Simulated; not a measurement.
**Collinear magnetic orders of MnSb**

Does MnSb prefer parallel or opposed moments?

Method: PBEsol; plane-wave spin-polarised DFT, collinear, default PAW files, self-consistent single point.

The database entry behind the starting cell differs from later determinations by our own check (a about 0.5 % long), so it need not match the best structure at ambient conditions.

**1. The starting structure**

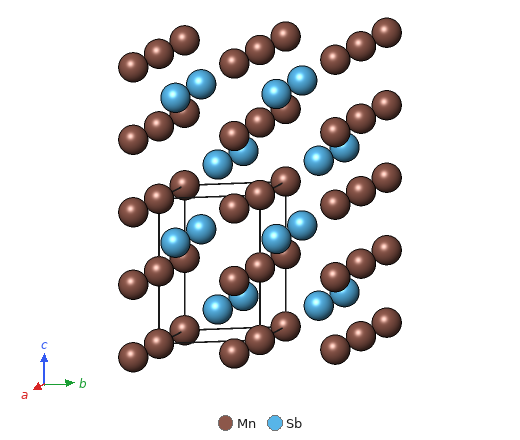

Start, viewed slightly off an axis; manganese brown, antimony blue. 2×2×2 cells are drawn. Some periodic images of atoms are drawn too.

**2. Order 1, typed as ferro ++**

The first start has every moment pointing the same way.

File input.yaml:

```yaml
crystal:
  lattice:
    - [4.15, 0.0, 0.0]
    - [-2.075, 3.5940054257, 0.0]
    - [0.0, 0.0, 5.78]
  atoms:
    - { symbol: Mn, position: [0.0, 0.0, 0.0], spin: 3.5 }
    - { symbol: Mn, position: [0.0, 0.0, 0.5], spin: 3.5 }
    - { symbol: Sb, position: [0.3333333333, 0.6666666667, 0.25] }
    - { symbol: Sb, position: [0.6666666667, 0.3333333333, 0.75] }
magnetization:
  spin_polarized: true
kpoints:
  mp_grid: { grid: [12, 12, 8] }
hamiltonian:
  xc: pbesol
scf:
  occupations: { method: fermi_dirac, width: 0.15 }
  lower_state_search: "off"
checkpoint:
  write: ground.run
  compress: false
  write_wavefunctions: false
  write_every: 100000
```

Launch:

```sh
$ dft run input.yaml --threads 4 --pin off --max-ram 8192MiB --backend cpu --events-out ev --progress --plain --runs-dir out
```

Numbers of over 12 decimals in the logs are rounded to 6 here.

The program printed:

```text
band count auto-derived: 42 (N_el = 60.0; filled up to band 30; 41 by the electrons, moments and atoms)
Engine: dft, x86_64-unknown-linux-gnu
Pseudopotentials: kind: paw
Pseudopotential: Mn, paw, valence charge 15, recommended cutoff 420 eV (normal), Mn.paw
Pseudopotential: Sb, paw, valence charge 15, recommended cutoff 420 eV (normal), Sb.paw
Functional definition: PBEsol
  exchange = pbesol_x
  correlation = pbesol_c
Crystal: 4 atoms, lattice volume = 86.209 Å³
Basis set: ecut = 420 eV, 1657 PW (Γ)
Bands: 42, of which v1, the nominal top of the filled ones, is band 30 counted from 1 (29 counted from 0)
Symmetry: 24 space group operations
Space group: P63/mmc (ITA 194), of the structure as read, at distance tolerance 4.4e-5 Å
Magnetic group: BNS 194.263 (UNI 1493), of the structure as read, at distance tolerance 4.4e-5 Å
k-points: 95 of 1152
Non-local potential: Mn, projectors of the file, l = 0: 3, l = 1: 2, l = 2: 3, l = 3: 1
Non-local potential: Sb, projectors of the file, l = 0: 2, l = 1: 2, l = 2: 2, l = 3: 2
PAW form: soft (Blöchl's): semilocal exchange-correlation on the pseudo side does not see the compensation charge
PAW frozen core: Mn, regenerated for the run's functional, and the local potential with it (the file was generated under x = pbe(κ = 0.804, μ = 0.219515), c = pbe(β = 0.066725))
PAW frozen core: Sb, regenerated for the run's functional, and the local potential with it (the file was generated under x = pbe(κ = 0.804, μ = 0.219515), c = pbe(β = 0.066725))
PAW one-centre angular grid: Mn, 590 points (default); XC on 64 Gauss nodes
PAW one-centre angular grid: Sb, 590 points (default); XC on 64 Gauss nodes
Initial density: superposition of atomic densities (chi_scale 0.1, normalization cell)
Starting moments: Σ|m| = 7 μB on 2 of 4 sites
Initial wavefunctions: pseudopotential atomic-orbital guess
Functional: x = pbesol(κ = 0.804, μ = 0.123457), c = pbesol(β = 0.046)
SCF iter   1: F=—  HF=-20554.116408 eV  |F-HF|=—  |Δ(HF+E_count)|=         —  Δρ=3.92e-2 (↑3.12e-2 ↓3.92e-2)  dr2=5.74e0  dr2_m=8.41e-2  M=6.039 μB ∫|m|=6.757 μB  β_m=0.30  ethr=3.10e-3  ⟨swp⟩=7.8  Hψ=33239  notcnv=0  defer=12
preconditioner: auto → Kerker (q_TF=auto, 2.568 Å⁻¹)  [metal: Δε(μ)=0.007 eV  Ē_g=7.755 eV  σ=0.150 eV  W_gap=0.01  n_scr=22 (ndim 8)  ℏωp=19.6 eV  f_vac=0.000  D(μ)=3.20/eV (n_scr^D=22)]
spin=Collinear: Kerker preconditioning applied to the charge; magnetization (m = ρ↑ − ρ↓) channel mixes plain (no charge-response kernel on spin).
SCF iter   2: F=—  HF=-20553.552053 eV  |F-HF|=—  |Δ(HF+E_count)|=   5.64e-1  Δρ=1.33e-2 (↑1.20e-2 ↓1.33e-2)  dr2=5.19e-1  dr2_m=3.51e-2  M=6.420 μB ∫|m|=7.113 μB  β_m=0.30  ethr=3.10e-3  ⟨swp⟩=2.6  Hψ=12866  notcnv=0  defer=289
Mixer restart at iter 2: flushing history
spin-set hold released at iteration 2 (the charge has settled, or the pull on large starting moments outlasts its swing): the magnetisation degrees of freedom join the quasi-Newton model from the next iteration; the mixer history was flushed
SCF iter   3: F=—  HF=-20553.493020 eV  |F-HF|=—  |Δ(HF+E_count)|=   5.90e-2  Δρ=9.84e-3 (↑8.51e-3 ↓9.84e-3)  dr2=3.72e-1  dr2_m=2.08e-2  M=6.428 μB ∫|m|=7.154 μB  β_m=0.61  ethr=8.65e-4  ⟨swp⟩=2.0  Hψ=9649  notcnv=0  defer=272
SCF iter   4: F=—  HF=-20553.458334 eV  |F-HF|=—  |Δ(HF+E_count)|=   3.47e-2  Δρ=1.15e-2 (↑7.70e-3 ↓1.15e-2)  dr2=2.38e-1  dr2_m=5.78e-3  M=6.581 μB ∫|m|=7.349 μB  β_m=0.51  ethr=6.20e-4  ⟨swp⟩=2.2  Hψ=11491  notcnv=0  defer=272
SCF iter   5: F=—  HF=-20553.423917 eV  |F-HF|=—  |Δ(HF+E_count)|=   3.44e-2  Δρ=3.87e-3 (↑2.71e-3 ↓3.87e-3)  dr2=1.25e-2  dr2_m=6.79e-3  M=6.580 μB ∫|m|=7.392 μB  β_m=0.75  ethr=3.97e-4  ⟨swp⟩=2.1  Hψ=12524  notcnv=0  defer=244
SCF iter   6: F=—  HF=-20553.423823 eV  |F-HF|=—  |Δ(HF+E_count)|=   9.37e-5  Δρ=1.53e-3 (↑1.53e-3 ↓8.53e-4)  dr2=4.67e-3  dr2_m=1.12e-4  M=6.622 μB ∫|m|=7.451 μB  β_m=0.84  ethr=2.08e-5  ⟨swp⟩=2.0  Hψ=9782  notcnv=0  defer=244
SCF iter   7: F=—  HF=-20553.423502 eV  |F-HF|=—  |Δ(HF+E_count)|=   3.21e-4  Δρ=4.58e-4 (↑4.58e-4 ↓3.62e-4)  dr2=6.48e-4  dr2_m=3.77e-6  M=6.629 μB ∫|m|=7.459 μB  β_m=0.92  ethr=7.78e-6  ⟨swp⟩=1.1  Hψ=7774  notcnv=0  defer=244
SCF iter   8: F=—  HF=-20553.423462 eV  |F-HF|=—  |Δ(HF+E_count)|=   4.03e-5  Δρ=1.97e-4 (↑1.97e-4 ↓1.58e-4)  dr2=1.01e-4  dr2_m=5.43e-7  M=6.633 μB ∫|m|=7.463 μB  β_m=0.96  ethr=1.08e-6  ⟨swp⟩=2.0  Hψ=9000  notcnv=0  defer=244
SCF iter   9: F=—  HF=-20553.423458 eV  |F-HF|=—  |Δ(HF+E_count)|=   3.85e-6  Δρ=3.47e-5 (↑2.61e-5 ↓3.47e-5)  dr2=1.77e-6  dr2_m=5.38e-7  M=6.632 μB ∫|m|=7.462 μB  β_m=0.98  ethr=1.68e-7  ⟨swp⟩=1.8  Hψ=8681  notcnv=0  defer=244
SCF iter  10: F=—  HF=-20553.423459 eV  |F-HF|=—  |Δ(HF+E_count)|=   1.13e-6  Δρ=1.60e-5 (↑4.89e-6 ↓1.60e-5)  dr2=4.14e-7  dr2_m=5.42e-8  M=6.631 μB ∫|m|=7.461 μB  β_m=0.99  ethr=2.96e-9  ⟨swp⟩=2.1  Hψ=10010  notcnv=0  defer=244
SCF iter  11: F=-20553.423459 eV  HF=-20553.423459 eV  |F-HF|=2.15e-9  |Δ(HF+E_count)|=   2.23e-8  Δρ=1.61e-6 (↑8.89e-7 ↓1.61e-6)  dr2=6.18e-9  dr2_m=2.20e-10  M=6.631 μB ∫|m|=7.461 μB  ethr=1.67e-10  ⟨swp⟩=2.4  Hψ=14763  notcnv=0
SCF 1 converged in 11 iterations: F = -20553.423459 eV  dr2 = 6.18e-9
  greatest PAW one-centre occupation: 1.002 electrons in one spin orbital (limit 2), on the Mn atom at site 1 (counted from 0), in its partial waves of l = 1
SCF converged after 11 iterations
Magnetization: 6.6314 μB (33.3157 up, 26.6843 down)
Absolute magnetization: 7.4682 μB (∫|ρ↑−ρ↓|, with the PAW one-centre terms)
Spin contamination: 0.3182 ħ² per cell (⟨S²⟩ above its minimum at these occupations)
Per-site moments (μB) at R_I (Å): [(3.387404, 1.154179), (3.387404, 1.154179), (-0.121095, 1.154179), (-0.121095, 1.154179)]
Free energy (F): -20553.423459 eV
Harris-Foulkes:  -20553.423459 eV  (|F-HF|=2.15e-9)
Internal energy: -20553.235455 eV  (E = F + TS)
E sigma→0 (E₀):  -20553.329457 eV
Entropy (-TS):   -0.188004 eV (-47.001 meV/atom)
Fermi energy:    11.886601 eV
--- Per-component energies (eV) ---
  E_band       = -841.841039
  E_kinetic    = 1020.300079
  E_local      = -7414.761324  (includes V_loc(G=0)·N_el)
  E_nonlocal   = 1228.355073
  E_hartree    = 3202.434066
  E_xc         = -497.261606
  E_vxc        = -478.977909  (∫ρ·V_xc dr)
  E_paw        = -11551.130036  (= ΣΔE_a)
  E_vpaw       = -1601.620937  (= ΣTr[D̂ρ^β])
  E_aug_tail   = -0.000023  (compensation charges beyond the density's cutoff)
  E_ewald      = -6542.174698
  E_core_change = 1.003015  (= ΣΔE_core)
  E_smearing   = -0.188004  (= −TS)
  E_closure    = -0.000000  (closes the sum)
  Σ components = -20553.423459   (vs F -20553.423459, Δ=0.00e0)
```

Elapsed: 16 s, on 4 threads of Intel Xeon at 2.70GHz, shared host; peak memory 0.75 GiB.

Reading the cycles: dr2 is the Hartree energy of the density residual (eV), the measure of convergence; HF is the Harris–Foulkes estimate of the energy, which meets the free energy F at convergence.

Site moment by atom:

```csv
atom,site moment (μB)
Mn1,3.39
Mn2,3.39
Sb3,-0.12
Sb4,-0.12
```

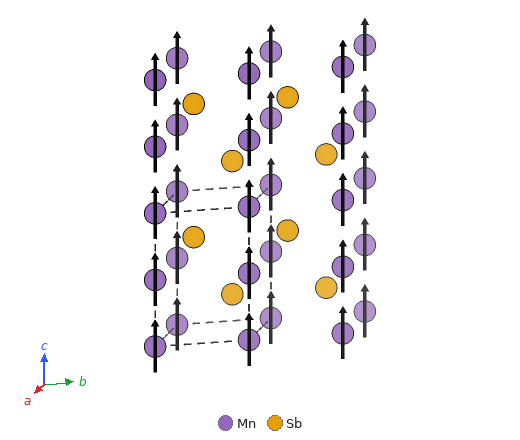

Site moment as arrows, the longest 3.39 μB. Up and down stand for the sign. Arrows give size and sign along the axis of quantisation, drawn up and down the page. 1×2×2 cells are drawn. Some periodic images of atoms are drawn too.

The run ends ferromagnetic, with moments up to 3.39 μB.

**3. Start 2: antiferro +−**

Opposed moments come next; the k mesh has the same density, so that energies compare.

Edit input.yaml of step 2 so:

```diff
@@ -7,3 +7,3 @@
     - { symbol: Mn, position: [0.0, 0.0, 0.0], spin: 3.5 }
-    - { symbol: Mn, position: [0.0, 0.0, 0.5], spin: 3.5 }
+    - { symbol: Mn, position: [0.0, 0.0, 0.5], spin: -3.5 }
     - { symbol: Sb, position: [0.3333333333, 0.6666666667, 0.25] }
```

The program printed:

```text
[...]
Crystal: 4 atoms, lattice volume = 86.209 Å³
Basis set: ecut = 420 eV, 1657 PW (Γ)
Bands: 42, of which v1, the nominal top of the filled ones, is band 30 counted from 1 (29 counted from 0)
Symmetry: 12 space group operations
[...]
k-points: 131 of 1152
[...]
Starting moments: Σ|m| = 7 μB on 2 of 4 sites
Starting magnetic order: altermagnet, g-wave, bulk spin-momentum locking; spin-degenerate planes through Γ normal to [0 0 1], [1 -1 0], [1 2 0], [2 1 0] of the run's lattice
[...]
SCF iter   1: F=—  HF=-20553.924509 eV  |F-HF|=—  |Δ(HF+E_count)|=         —  Δρ=3.57e-2 (↑3.57e-2 ↓3.57e-2)  dr2=5.76e0  dr2_m=8.92e-2  M=-0.000 μB ∫|m|=6.593 μB  β_m=0.30  ethr=3.10e-3  ⟨swp⟩=6.4  Hψ=44400  notcnv=0  defer=226
[...]
SCF iter  13: F=-20553.243911 eV  HF=-20553.243911 eV  |F-HF|=5.99e-9  |Δ(HF+E_count)|=  7.75e-10  Δρ=1.42e-6 (↑1.01e-6 ↓1.42e-6)  dr2=6.14e-9  dr2_m=8.98e-11  M=-0.000 μB ∫|m|=7.170 μB  ethr=4.50e-11  ⟨swp⟩=1.5  Hψ=23534  notcnv=0
SCF 1 converged in 13 iterations: F = -20553.243911 eV  dr2 = 6.14e-9
[...]
SCF converged after 13 iterations
an eigenvalue changed by more than its tolerance at an iteration that met the thresholds in force, so the SCF went on 1 time: the last check found none over its tolerance
Magnetization: -0.0000 μB (30.0000 up, 30.0000 down)
Absolute magnetization: 7.1752 μB (∫|ρ↑−ρ↓|, with the PAW one-centre terms)
[...]
Per-site moments (μB) at R_I (Å): [(3.318551, 1.154179), (-3.318556, 1.154179), (7.469767091070265e-7, 1.154179), (7.469767093837028e-7, 1.154179)]
Free energy (F): -20553.243911 eV
[...]
Internal energy: -20552.979779 eV  (E = F + TS)
E sigma→0 (E₀):  -20553.111845 eV
Entropy (-TS):   -0.264131 eV (-66.033 meV/atom)
Fermi energy:    11.870282 eV
[...]
```

Run time: 25 s. Hardware: 4 threads; peak memory 0.91 GiB; 91 s of CPU time.

Site moment by atom:

```csv
atom,site moment (μB)
Mn1,3.32
Mn2,-3.32
Sb3,0.00
Sb4,0.00
```

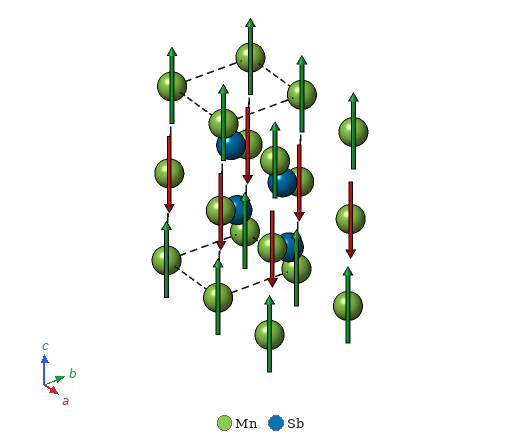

Site moment as arrows, the longest 3.32 μB. Up and down stand for the sign. Arrows give size and sign along the axis of quantisation, drawn up and down the page. The two directions have two colours. 2×1×1 cells are drawn. Some periodic images of atoms are drawn too.

The run ends antiferromagnetic, with moments up to 3.32 μB, 44.9 meV an atom above the first run in free energy.

**4. Order 3, typed as antiferro q=(0,1/2,0) +−+−**

Wavevectors q are in fractions of the reciprocal vectors of the first cell as typed.

This order needs a doubled cell of 8 atoms.

input.yaml, the sections that differ from step 3:

```yaml
crystal:
  lattice:
    - [4.15, 0.0, 0.0]
    - [-4.15, 7.1880108514, 0.0]
    - [0.0, 0.0, 5.78]
  atoms:
    - { symbol: Mn, position: [0.0, 0.0, 0.0], spin: 3.5 }
    - { symbol: Mn, position: [0.0, 0.5, 0.0], spin: -3.5 }
    - { symbol: Mn, position: [0.0, 0.0, 0.5], spin: 3.5 }
    - { symbol: Mn, position: [0.0, 0.5, 0.5], spin: -3.5 }
    - { symbol: Sb, position: [0.3333333333, 0.3333333334, 0.25] }
    - { symbol: Sb, position: [0.3333333333, 0.8333333333, 0.25] }
    - { symbol: Sb, position: [0.6666666667, 0.1666666666, 0.75] }
    - { symbol: Sb, position: [0.6666666667, 0.6666666666, 0.75] }
kpoints:
  mp_grid: { grid: [12, 6, 8] }
# magnetization, hamiltonian, scf, checkpoint: as in step 3
```

The program printed:

```text
[...]
Crystal: 8 atoms, lattice volume = 172.419 Å³
Basis set: ecut = 420 eV, 3343 PW (Γ)
Bands: 82, of which v1, the nominal top of the filled ones, is band 60 counted from 1 (59 counted from 0)
Symmetry: 8 space group operations
[...]
k-points: 125 of 576
[...]
Starting moments: Σ|m| = 14 μB on 4 of 8 sites
[...]
Per-site moments (μB) at R_I (Å): [(3.226885, 1.154179), (-3.226896, 1.154179), (3.226885, 1.154179), (-3.226896, 1.154179), (0.030506, 1.154179), (-0.030505, 1.154179), (-0.030505, 1.154179), (0.030506, 1.154179)]
Free energy (F): -41106.525928 eV
[...]
Internal energy: -41106.073058 eV  (E = F + TS)
E sigma→0 (E₀):  -41106.299493 eV
Entropy (-TS):   -0.452870 eV (-56.609 meV/atom)
Fermi energy:    11.791891 eV
[...]
[key lines of the parts left out:]
SCF converged after 13 iterations
Magnetization: -0.0000 μB (60.0000 up, 60.0000 down)
```

The job ended after 82 s (4 threads; peak memory 2.3 GiB).

Site moment by atom:

```csv
atom,site moment (μB)
Mn1,3.23
Mn2,-3.23
Mn3,3.23
Mn4,-3.23
Sb5,0.03
Sb6,-0.03
Sb7,-0.03
Sb8,0.03
```

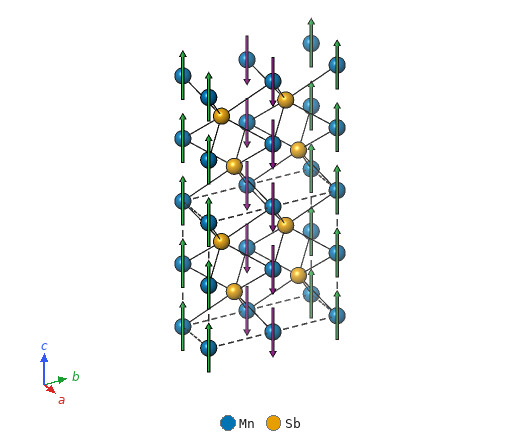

Site moment as arrows, the longest 3.23 μB. Up and down stand for the sign. Arrows give size and sign along the axis of quantisation, drawn up and down the page. The two directions have two colours. Bonds to atoms that aren't drawn are left out. 1×1×2 cells are drawn. Some periodic images of atoms are drawn too.

The run ends antiferromagnetic, with moments up to 3.23 μB, 40.1 meV an atom above the first run in free energy.

**5. Run 4 (antiferro q=(0,1/2,0) +−−+)**

A self-consistent run from these starting moments shows which magnetic state they lead to.

This order needs a doubled cell of 8 atoms.

Edit input.yaml of step 4 so:

```diff
@@ -8,4 +8,4 @@
     - { symbol: Mn, position: [0.0, 0.5, 0.0], spin: -3.5 }
-    - { symbol: Mn, position: [0.0, 0.0, 0.5], spin: 3.5 }
-    - { symbol: Mn, position: [0.0, 0.5, 0.5], spin: -3.5 }
+    - { symbol: Mn, position: [0.0, 0.0, 0.5], spin: -3.5 }
+    - { symbol: Mn, position: [0.0, 0.5, 0.5], spin: 3.5 }
     - { symbol: Sb, position: [0.3333333333, 0.3333333334, 0.25] }
```

The program printed:

```text
[...]
Crystal: 8 atoms, lattice volume = 172.419 Å³
Basis set: ecut = 420 eV, 3343 PW (Γ)
Bands: 82, of which v1, the nominal top of the filled ones, is band 60 counted from 1 (59 counted from 0)
Symmetry: 8 space group operations
[...]
k-points: 125 of 576
[...]
Starting moments: Σ|m| = 14 μB on 4 of 8 sites
[...]
Per-site moments (μB) at R_I (Å): [(3.355616, 1.154179), (-3.355616, 1.154179), (-3.355616, 1.154179), (3.355616, 1.154179), (6.449546922974536e-17, 1.154179), (-1.3319319133354995e-16, 1.154179), (1.41092201219073e-16, 1.154179), (2.5146626456940738e-17, 1.154179)]
Free energy (F): -41106.477999 eV
[...]
Internal energy: -41106.022223 eV  (E = F + TS)
E sigma→0 (E₀):  -41106.250111 eV
Entropy (-TS):   -0.455776 eV (-56.972 meV/atom)
Fermi energy:    11.872627 eV
[...]
[key lines of the parts left out:]
SCF converged after 11 iterations
Magnetization: 0.0000 μB (60.0000 up, 60.0000 down)
```

Wall time 39 s (4 threads); peak memory 2.1 GiB; 2.4 min of CPU time.

The run ends antiferromagnetic, with moments up to 3.36 μB, 46.1 meV an atom above the first run in free energy.

(Continued in part 2 of 2.)

[Logs and program files are shortened in this print: banners, set-up blocks, solver, clock and traceback lines can be left out without a mark of their own.]

[Logs are printed without paths, hosts, clocks, repeated set-up lines and the standing remarks that a program may print on its own settings, such as how far it seeks lower states.]

[Hosts, paths, dates, database ids (printed as entryN), source tags and the programs' standing remarks are cut or masked in the printed files.]

[Where a cell is said to come from a database of computed structures, the database is the Materials Project.]
